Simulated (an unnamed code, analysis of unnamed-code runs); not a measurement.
## A defect in a sheet: V_Ca-H in monolayer CaHCl

Question: what does V_Ca-H cost in monolayer CaHCl, which spin state does it take, and where do its states lie against the vacuum level? Model: a cell of 96 host atoms with 1 Ca taken out and 1 H put in, with vacuum above and below.

Method: plane-wave PAW DFT, LDA; supercells relaxed in a periodic cell with vacuum, the primitive cell and the final single points with the Coulomb interaction cut along the normal, in the unnamed code.

The database entry behind the starting cell differs from later determinations by our own check (c about 0.4 % long), so it need not match the best structure at ambient conditions.

**1. The structure**

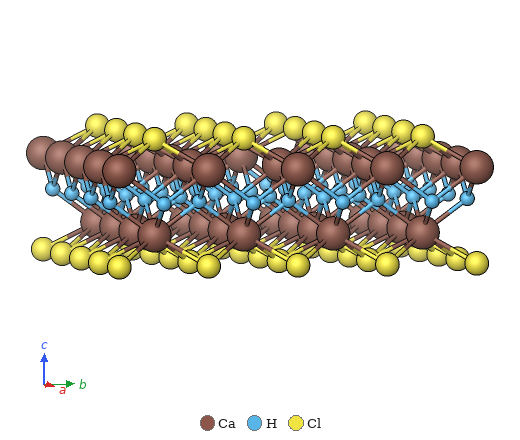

The cell as given, from the side, with the c axis up (calcium brown, hydrogen blue, chlorine yellow). Some periodic images of atoms are drawn too.

The cell holds 96 atoms: 31 Ca, 33 H and 32 Cl. Its edges and angles: a = 14.386 Å, b = 14.386 Å, c = 37.000 Å, α = 90.0°, β = 90.0°, γ = 90.0°. It derives from CaHCl (CaHCl monolayer (from P4/nmm)), repeated 4×4×1. Vacuum lies along c. Nearest the centre at fractional (0.500, 0.500, 0.527): H96 at 0.64 Å, H58 at 2.06 Å, H39 at 2.06 Å, H62 at 2.06 Å, H63 at 2.06 Å, Cl35 at 2.94 Å, Cl59 at 2.94 Å, Cl41 at 2.94 Å.

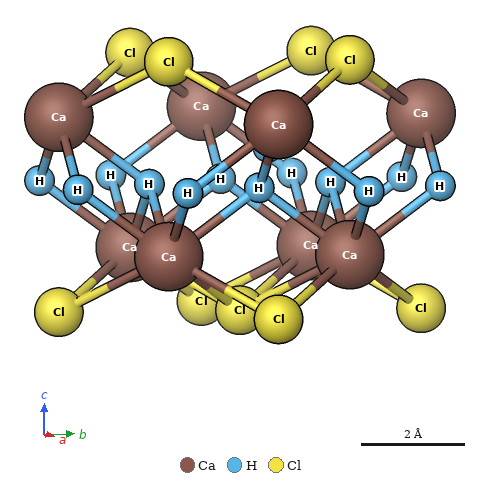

The atoms within 5 Å of the centre.

The cell's shortest repeat is 14.4 Å.

**2. The perfect sheet**

One layer is cut from the bulk crystal and relaxed, atoms and in-plane cell, with the Coulomb interaction cut along the normal so that the layer doesn't feel its images.

The input, cell/input.yaml:

```yaml
crystal:
  lattice:
    - [3.851, 0.0, 0.0]
    - [0.0, 3.851, 0.0]
    - [0.0, 0.0, 28.18521]
  atoms:
    - { symbol: Ca, position: [0.0, 0.0, 0.5355401] }
    - { symbol: Ca, position: [0.5, 0.5, 0.4644599] }
    - { symbol: H, position: [0.5, 0.0, 0.5] }
    - { symbol: H, position: [0.0, 0.5, 0.5] }
    - { symbol: Cl, position: [0.5, 0.5, 0.5742448] }
    - { symbol: Cl, position: [0.0, 0.0, 0.4257552] }
  periodic: [true, true, false]
basis:
  ecutwfc: 420
  xc_grid: 2
hamiltonian:
  xc: lda
kpoints:
  mp_grid: { grid: [9, 9, 1] }
scf:
  occupations: { method: fermi_dirac, width: 0.02 }
  max_iter: 60
relax:
  f_tol: 0.005
  max_steps: 60
  cell: {}
output:
  forces: true
checkpoint:
  write: "../cell.run"
  compress: false
  write_wavefunctions: false
  write_every: 100000
```

The run is started by

```bash
$ dft run input.yaml --threads 4 --pin off --max-ram 10362MiB --backend cpu --events-out ev --progress --plain --runs-dir out
```

Numbers of over 12 decimals in the logs are rounded to 6 here.

Output:

```text
[... repeated set-up lines and file paths are left out, and long positions are rounded to six places ...]
Warning: crystal.periodic: the lattice vector that does not repeat stood 0.000° off the slab's normal, 28.185 Å along it as the deck builds it. [...]
crystal.periodic: the lattice vector that does not repeat stood 0.000° off the slab's normal, 28.185 Å along it as the deck builds it. [...]
Engine: dft, aarch64-unknown-linux-gnu
Pseudopotentials: kind: paw
Pseudopotential: Ca, paw, valence charge 10, recommended cutoff 420 eV (normal), Ca.paw
Pseudopotential: H, paw, valence charge 1, recommended cutoff 420 eV (normal), H.paw
Pseudopotential: Cl, paw, valence charge 7, recommended cutoff 420 eV (normal), Cl.paw
Functional definition: SPW92
  exchange = slater_x
  correlation = pw_c
Crystal: 6 atoms, lattice volume = 477.094 Å³
Basis set: ecut = 420 eV, 9379 PW (Γ), exchange–correlation on 54×54×432 points (8 copies of the dense FFT grid, shifted against one another)
Bands: 24, of which v1, the nominal top of the filled ones, is band 18 counted from 1 (17 counted from 0)
Symmetry: 16 space group operations
Space group: P4/nmm (ITA 129), of the structure as read, at distance tolerance 7.8e-5 Å
k-points: 15 of 81
Non-local potential: Ca, projectors of the file, l = 0: 3, l = 1: 2, l = 2: 2
Non-local potential: H, projectors of the file, l = 0: 2, l = 1: 1
Non-local potential: Cl, projectors of the file, l = 0: 2, l = 1: 2, l = 2: 2
PAW form: soft (Blöchl's): semilocal exchange-correlation on the pseudo side does not see the compensation charge
PAW frozen core: Ca, regenerated for the run's functional, and the local potential with it (the file was generated under x = pbe(κ = 0.804, μ = 0.219515), c = pbe(β = 0.066725))
PAW frozen core: Cl, regenerated for the run's functional, and the local potential with it (the file was generated under x = pbe(κ = 0.804, μ = 0.219515), c = pbe(β = 0.066725))
PAW one-centre angular grid: Ca, 110 points (default); XC on 64 Gauss nodes
PAW one-centre angular grid: H, 110 points (default); XC on 64 Gauss nodes
PAW one-centre angular grid: Cl, 110 points (default); XC on 64 Gauss nodes
Initial density: superposition of atomic densities (neutral atoms: chi_scale 0, normalization atom), corrected by the library's trained network
Initial wavefunctions: pseudopotential atomic-orbital guess
Functional: x = slater, c = lda
SCF iter   1: F=—  HF=-5673.475326 eV  |F-HF|=—  |Δ(HF+E_count)|=         —  Δρ=3.84e-3  dr2=5.60e-2  ethr=1.77e-3  ⟨swp⟩=22.8  Hψ=4182  notcnv=0
[...]
relax step   5: F+E_penalty+E_count = -5673.95359827 eV  Δ(F+E_penalty+E_count) = +2.113e-3 eV  max|allowed force component| = 2.658e-1 eV/Å  Δτ_max = 0.0600 Å  P = -0.018 N/m  Ω = 416.519 Å³  energy of the carried Pulay correction = +3.362e-3 eV  fix = [c, alpha, beta]  (5 SCF iters, dr2 threshold 6.00e-7 eV, rejected (line search))
[...]
relax step   8: F+E_penalty+E_count = -5673.95965550 eV  Δ(F+E_penalty+E_count) = +2.100e-3 eV  max|allowed force component| = 7.173e-4 eV/Å  Δτ_max = 0.0000 Å  P = -0.020 N/m  Ω = 416.106 Å³  fix = [c, alpha, beta]  reactions: c +0.000 N/m  stress off target by 1.97e-2 N/m on what of the cell is left free  SCF on the basis re-selected at this cell (its energy is not comparable with the rows above)  (6 SCF iters)
basis re-selected at this cell: Δ(F+E_penalty+E_count) = +2.100e-3 eV, ΔP = -0.018 N/m vs the last step (what re-selecting the basis moved, of the pressure what is left beyond the Pulay correction that the steps carried, after the strain that the cell walked [...]
SCF converged after 6 iterations
Free energy (F): -5673.959656 eV
Harris-Foulkes:  -5673.959655 eV  (|F-HF|=5.91e-11)
Internal energy: -5673.959656 eV  (E = F + TS)
E sigma→0 (E₀):  -5673.959656 eV
Fermi energy:    -4.697228 eV
--- Per-component energies (eV) ---
  E_band       = -713.917758
  E_kinetic    = 909.023070
  E_local      = -54995.430356  (includes V_loc(G=0)·N_el)
  E_nonlocal   = 197.041784
  E_hartree    = 26957.460122
  E_xc         = -502.913282
  E_vxc        = -609.902137  (∫ρ·V_xc dr)
  E_paw        = -2884.034665  (= ΣΔE_a)
  E_vpaw       = -129.568019  (= ΣTr[D̂ρ^β])
  E_aug_tail   = -0.002163  (compensation charges beyond the density's cutoff)
  E_ewald      = 24643.948520
  E_core_change = 0.947315  (= ΣΔE_core)
  E_smearing   = -0.000000  (= −TS)
  E_closure    = 0.000000  (closes the sum)
  Σ components = -5673.959656   (vs F -5673.959656, Δ=0.00e0)
--- Forces (eV/Å), atoms counted from 1 ---
  atom   1  Ca     0.00000000     0.00000000    -0.00071725
  atom   2  Ca     0.00000000     0.00000000     0.00071725
  atom   3  H      0.00000000     0.00000000    -0.00000000
  atom   4  H      0.00000000     0.00000000     0.00000000
  atom   5  Cl     0.00000000     0.00000000    -0.00026757
  atom   6  Cl     0.00000000     0.00000000     0.00026757
  max |Σ_I F_I| component: 0.00e0 eV/Å
--- 2D stress c σ (N/m, compression-positive) ---
       -0.019716       0.000000       0.000000
        0.000000      -0.019716       0.000000
        0.000000       0.000000       0.000000
  P = ½ c Tr σ = -0.0197 N/m
--- Relaxed structure (7 steps of the walk, 6 accepted, 1 SCFs on fresh bases) ---
  F+E_penalty+E_count = -5673.95965550 eV   max|allowed force component| = 7.173e-4 eV/Å   (the final SCF, on the basis selected at the relaxed cell)
  cell:  # Å, volume = 416.1060 Å³
    - [3.596447, 0, 0.0]
    - [0, 3.596447, 0.0]
    - [0.0, 0.0, 32.170421117632]
  atoms:
    - { symbol: Ca, position: [0, 0, 0.479077] }
    - { symbol: Ca, position: [0.5, 0.5, 0.397045] }
    - { symbol: H, position: [0.5, 0, 0.438061] }
    - { symbol: H, position: [0, 0.5, 0.438061] }
    - { symbol: Cl, position: [0.5, 0.5, 0.514821] }
    - { symbol: Cl, position: [0, 0, 0.361301] }
```

It took 21 s on 4 threads of Arm Neoverse V1, shared host; peak memory 0.73 GiB.

The in-plane vectors went from 3.851 and 3.851 Å, as in the bulk, to 3.596 and 3.596 Å; the layer is 4.94 Å thick between its outer atoms.

**3. Does the sheet stay flat and symmetric?**

The defect-free supercell is relaxed from atoms displaced by 0.08 Å at random. A buckling or a charge-density wave of the sheet itself would otherwise be counted to the defect.

The input, pristine.relax/input.yaml:

```yaml
crystal:
  lattice:
    - [14.3857865523, 0.0, 0.0]
    - [0.0, 14.3857865523, 0.0]
    - [0.0, 0.0, 17.0]
  atoms:
    - { symbol: Ca, position: [0.0, 0.0, 0.5776179398] }
    - { symbol: Ca, position: [0.125, 0.125, 0.4223820602] }
    - { symbol: H, position: [0.125, 0.0, 0.5] }
    - { symbol: H, position: [0.0, 0.125, 0.5] }
[... 86 atom lines left out ...]
    - { symbol: Ca, position: [0.75, 0.75, 0.5776179398] }
    - { symbol: Ca, position: [0.875, 0.875, 0.4223820602] }
    - { symbol: H, position: [0.875, 0.75, 0.5] }
    - { symbol: H, position: [0.75, 0.875, 0.5] }
    - { symbol: Cl, position: [0.875, 0.875, 0.6452588914] }
    - { symbol: Cl, position: [0.75, 0.75, 0.3547411086] }
basis:
  ecutwfc: 420
  xc_grid: 2
hamiltonian:
  xc: lda
kpoints:
  mp_grid: { grid: [1, 1, 1] }
scf:
  occupations: { method: fermi_dirac, width: 0.01 }
  max_iter: 60
output:
  forces: true
relax:
  f_tol: 0.015
  max_steps: 100
  random_displacement: { amplitude: 0.08, seed: 2728 }
```

Output:

```text
[...]
Crystal: 96 atoms, lattice volume = 3518.165 Å³
Basis set: ecut = 420 eV, 68665 PW (Γ), exchange–correlation on 200×200×240 points (8 copies of the dense FFT grid, shifted against one another)
Bands: 384, of which v1, the nominal top of the filled ones, is band 288 counted from 1 (287 counted from 0)
Symmetry: 1 space group operations
k-points: 1
[...]
SCF iter   1: F=—  HF=-90782.268051 eV  |F-HF|=—  |Δ(HF+E_count)|=         —  Δρ=6.30e-3  dr2=1.15e0  ethr=1.77e-3  ⟨swp⟩=12.0  Hψ=2569  notcnv=0  defer=55
[...]
SCF iter   6: F=-90781.883125 eV  HF=-90781.883126 eV  |F-HF|=5.43e-7  |Δ(HF+E_count)|=   1.90e-6  Δρ=7.65e-6  dr2=2.00e-6  ethr=9.77e-10  ⟨swp⟩=3.0  Hψ=1468  notcnv=0
SCF 1 converged in 6 iterations: F = -90781.883125 eV  dr2 = 2.00e-6
[...]
- { symbol: Cl, position: [0.000320, 0.500008, 0.354806] }
    - { symbol: Ca, position: [0.000403, 0.750045, 0.577633] }
    - { symbol: Ca, position: [0.125341, 0.875016, 0.422369] }
    - { symbol: H, position: [0.125375, 0.750034, 0.499980] }
    - { symbol: H, position: [0.000382, 0.875044, 0.500029] }
    - { symbol: Cl, position: [0.125410, 0.875073, 0.645158] }
    - { symbol: Cl, position: [0.000343, 0.750000, 0.354832] }
[...]
- { symbol: Ca, position: [0.750361, 0.500070, 0.577612] }
    - { symbol: Ca, position: [0.875359, 0.625034, 0.422441] }
    - { symbol: H, position: [0.875359, 0.500026, 0.500024] }
    - { symbol: H, position: [0.750359, 0.625073, 0.500027] }
    - { symbol: Cl, position: [0.875393, 0.625037, 0.645232] }
    - { symbol: Cl, position: [0.750363, 0.500052, 0.354812] }
    - { symbol: Ca, position: [0.750370, 0.750067, 0.577623] }
    - { symbol: Ca, position: [0.875357, 0.875025, 0.422449] }
    - { symbol: H, position: [0.875390, 0.750040, 0.500053] }
    - { symbol: H, position: [0.750351, 0.875074, 0.500040] }
    - { symbol: Cl, position: [0.875382, 0.875061, 0.645224] }
    - { symbol: Cl, position: [0.750406, 0.750050, 0.354838] }
[key lines of the parts left out:]
SCF converged after 5 iterations
Free energy (F): -90783.279764 eV
Fermi energy:    0.417630 eV
```

Wall time 1.8 min (4 threads); peak memory 3.4 GiB.

At the zone centre alone the symmetric supercell lies within 1 meV an atom of the primitive cell's dense mesh.

It returns to the energy of the symmetric cell, so the symmetric sheet is kept as the host.

**4. Band edges against the vacuum level**

With the interaction cut along the normal, the potential far from the sheet is the zero of energy, so band edges and defect states of different cells share one scale, as long as a cell has no dipole along the normal.

The input, host/input.yaml:

```yaml
crystal:
  lattice:
    - [3.5964466381, 0.0, 0.0]
    - [0.0, 3.5964466381, 0.0]
    - [0.0, 0.0, 37.0]
  atoms:
    - { symbol: Ca, position: [0.0, 0.0, 0.5356622966] }
    - { symbol: Ca, position: [0.5, 0.5, 0.4643377034] }
    - { symbol: H, position: [0.5, 0.0, 0.5] }
    - { symbol: H, position: [0.0, 0.5, 0.5] }
    - { symbol: Cl, position: [0.5, 0.5, 0.5667405717] }
    - { symbol: Cl, position: [0.0, 0.0, 0.4332594283] }
  periodic: [true, true, false]
basis:
  ecutwfc: 420
  xc_grid: 2
hamiltonian:
  xc: lda
kpoints:
  mp_grid: { grid: [4, 4, 1] }
  band_path: { path: [VBM, CBM], npoints: 1 }
scf:
  occupations: { method: fixed }
  max_iter: 60
output:
  forces: true
  eigenvalues: true
  write_potential: true
  volumetric_format: npy
```

Output:

```text
[...]
Crystal: 6 atoms, lattice volume = 478.574 Å³
Basis set: ecut = 420 eV, 9283 PW (Γ), exchange–correlation on 50×50×500 points (8 copies of the dense FFT grid, shifted against one another)
Bands: 24, of which v1, the nominal top of the filled ones, is band 18 counted from 1 (17 counted from 0)
Symmetry: 16 space group operations
[...]
k-points: 6 of 16
[...]
SCF iter   1: F=—  HF=-5673.978823 eV  |F-HF|=—  |Δ(HF+E_count)|=         —  Δρ=4.26e-3  dr2=7.01e-2  ethr=1.77e-3  ⟨swp⟩=10.0  Hψ=992  notcnv=0  defer=23
[...]
SCF iter   7: F=-5673.954966 eV  HF=-5673.954966 eV  |F-HF|=9.43e-9  |Δ(HF+E_count)|=   5.42e-8  Δρ=1.89e-6  dr2=7.58e-9  ethr=2.78e-10  ⟨swp⟩=42.3  Hψ=2379  notcnv=0
SCF 1 converged in 7 iterations: F = -5673.954966 eV  dr2 = 7.58e-9
[...]
NSCF: frozen V_eff on 10 k-points
[...]
SCF converged after 7 iterations
Free energy (F): -5673.954966 eV
[...]
Internal energy: -5673.954966 eV  (E = F + TS)
E sigma→0 (E₀):  -5673.954966 eV
Fermi energy:    -6.513614 eV
[...]
--- Forces (eV/Å), atoms counted from 1 ---
  atom   1  Ca     0.00000000     0.00000000     0.00244686
  atom   2  Ca     0.00000000     0.00000000    -0.00244686
  atom   3  H     -0.00000000     0.00000000     0.00000000
  atom   4  H      0.00000000     0.00000000    -0.00000000
  atom   5  Cl     0.00000000     0.00000000    -0.00397695
  atom   6  Cl     0.00000000     0.00000000     0.00397695
  max |Σ_I F_I| component: 0.00e0 eV/Å
--- Band table (eV; the first three rows and the last of 6) ---
[...]
[... further k-points left out ...]
  ° read free of the cell's end (the report's vacuum.weakly_bound_levels)
```

Elapsed: 4.5 s, on 4 threads; peak memory 0.65 GiB.

Reading the cycles: dr2 is the Hartree energy of the density residual (eV), the measure of convergence; HF is the Harris–Foulkes estimate of the energy, which meets the free energy F at convergence.

The band edges were searched for over the zone, on the density of this mesh. The valence top lies 6.51 eV and the conduction bottom 2.91 eV below the vacuum level: a gap of 3.61 eV.

(Part 1 of 3 ends here.)

[Logs are printed without paths, hosts, clocks, repeated set-up lines and the standing remarks that a program may print on its own settings, such as how far it seeks lower states.]

[Hosts, paths, dates, database ids (printed as entryN), source tags and the programs' standing remarks are cut or masked in the printed files.]

[Maps of the electrostatic potential energy from the unnamed code leave out the sawtooth potential of an applied field or a dipole correction, so their vacuum need not be flat.]
